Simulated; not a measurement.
# How much light does one layer of PbO₂ absorb?

A sheet of PbO₂, a = 3.413 Å in the plane. Its cell was built from a single layer of SnO₂, with all Sn replaced by Pb. The response was computed with PBE, for independent particles, on a mesh of 21 × 21 × 1 k-points, with Gaussian lines of 0.17 eV full width. The curve is for a free sheet in a vacuum, with light falling on it at a right angle.

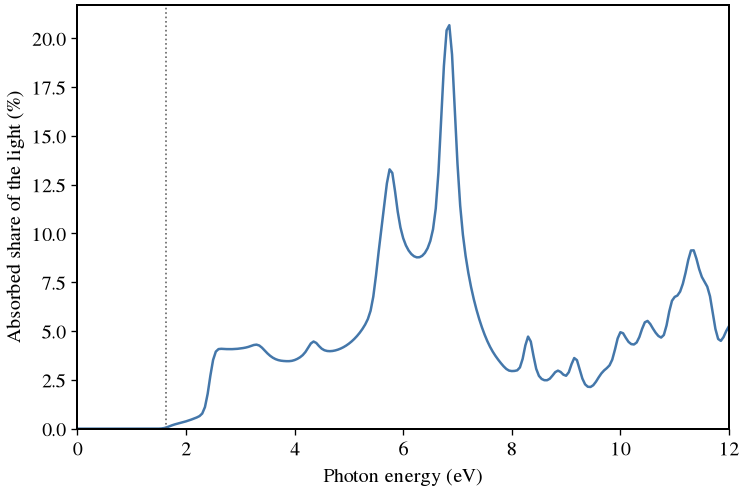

The dotted line marks the smallest vertical gap on the mesh, 1.63 eV. In the range drawn absorption is strongest at 6.8 eV, where the sheet takes up 20.7 % of the light. The first maximum lies at 3.3 eV with 4.3 %.

The attraction between electron and hole, which binds excitons especially strongly in sheets, is left out. Local fields are left out too. The smallest gap of all, 1.29 eV on the mesh, is indirect; the weak absorption that sets in there needs phonons and is missing here. PBE as a rule gives too small a gap, while the missing spin–orbit coupling, sizeable for Pb, as a rule widens it. Whether the sheet is stable in this form isn't tested.

Measured cost: 12 s on 4 threads of Intel Xeon Platinum 8375C at 2.90GHz (Ice Lake), shared host (SCF and optical response, PBE, PbO2, 3 atoms, k-mesh 8×8×1, cutoff 420 eV, dense mesh 21×21×1).
